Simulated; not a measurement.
# CsPbCl3, mode at q = (0, -0.5, -0.5) of 47.5i cm⁻¹, pattern of space group no. 127: energy from the parent against largest atomic shift, fitted and tested on a withheld row

System: CsPbCl3, mode at q = (0, -0.5, -0.5) of 47.5i cm⁻¹, pattern of space group no. 127, 2 Cs, 2 Pb and 6 Cl in the cell. Cell as run: a = 5.619, b = 7.946, c = 7.946 Å, angles 90.0, 90.0, 90.0°, 10 atoms. From the study “What CsPbCl3 (Pm-3m) distorts into”.

Method: DFT PBEsol, scalar-relativistic, plane waves, PAW; PAW set soft_1. Settings shared by all rows: cutoff 420 eV. Of the 4 patterns followed to their end from this parent, this one ends 0.361 meV/atom above the lowest, I4/mcm. Another end point lies within 1 meV/atom; how such a difference moves with mesh and cutoff was not tested. Each path keeps the symmetry of its pattern, so a lower phase may lie along a pattern not tried. Spin-orbit coupling is left out, which can matter for the heavy elements here.

The table, with one value held back:

```csv
largest atomic shift (Å),energy from the parent (meV/atom)
0,0.000
0.04,-0.094
0.08,-0.372
0.14,?
0.22,-2.625
0.32,-5.054
0.45,-8.219
0.6,-9.883
```

Q: Fit the rows given and predict the energy from the parent at largest atomic shift = 0.14 Å.

**Law.** Measured from the parent, where it is zero, the energy is expanded in even powers of the amplitude, as for a mode whose two signs are alike. In symbols, E = c2 u² + c4 u⁴ + c6 u⁶, with energy from the parent in meV/atom.

**Fit.** Least squares on 6 rows gives c2 = -58.674, c4 = 92.6516 and c6 = -16.4612.

```csv
largest atomic shift (Å),computed,fit,computed − fit
0.04,-0.094,-0.0936,-0.0004
0.08,-0.372,-0.3717,-0.0003
0.22,-2.625,-2.6246,-0.0004
0.32,-5.054,-5.0544,0.0004
0.45,-8.219,-8.2189,-0.0001
0.6,-9.883,-9.8830,0.0000
```

The quadratic term is negative, so the parent is unstable along this mode; the fit's minimum lies at u = 0.591 Å, 9.89 meV/atom down.

**Prediction.** At largest atomic shift = 0.14 Å the law predicts -1.1145 meV/atom. The computed value is -1.115 meV/atom, within one unit of its last digit of the prediction. The row lies between fitted rows, so this is an interpolation. The miss is of the size of the rounding of the printed values.

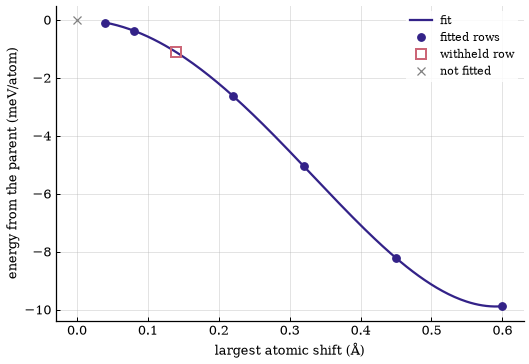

The rows, the fitted law and the withheld row.

Measured cost of this study's runs, whether or not they are used above (PBEsol, CsPbCl3, cutoff 420 eV), all on 4 threads of Arm Neoverse V1, shared host:

| run | atoms | k-mesh | q-mesh | runs | wall time |
| --- | --- | --- | --- | --- | --- |
| SCF | 5 | 4×4×4 | – | 1 | 1.3 s |
| cell relaxation | 5 | 6×6×6 | – | 2 | 4.8 to 8.2 s each |
| DFPT phonons and Raman tensors | 5 | 6×6×6 | – | 1 | 5.2 min |
| cell relaxation | 5 | 8×8×8 | – | 1 | 7.1 s |
| DFPT phonons and Raman tensors | 5 | 8×8×8 | – | 1 | 6.5 min |
| DFPT phonons | 5 | 8×8×8 | 2×2×2 | 3 | 6.3 to 8.5 min each |
| SCF | 5 | 8×8×8 | – | 2 | 3.2 to 3.3 s each |
| SCF | 10 | 6×6×6 | – | 32 | 6.6 to 20 s each |
| cell relaxation | 10 | 6×6×6 | – | 6 | 25 s to 1.9 min each |

[Logs are printed without paths, hosts, clocks, repeated set-up lines and the standing remarks that a program may print on its own settings, such as how far it seeks lower states.]

[Hosts, paths, dates, database ids (printed as entryN), source tags and the programs' standing remarks are cut or masked in the printed files.]
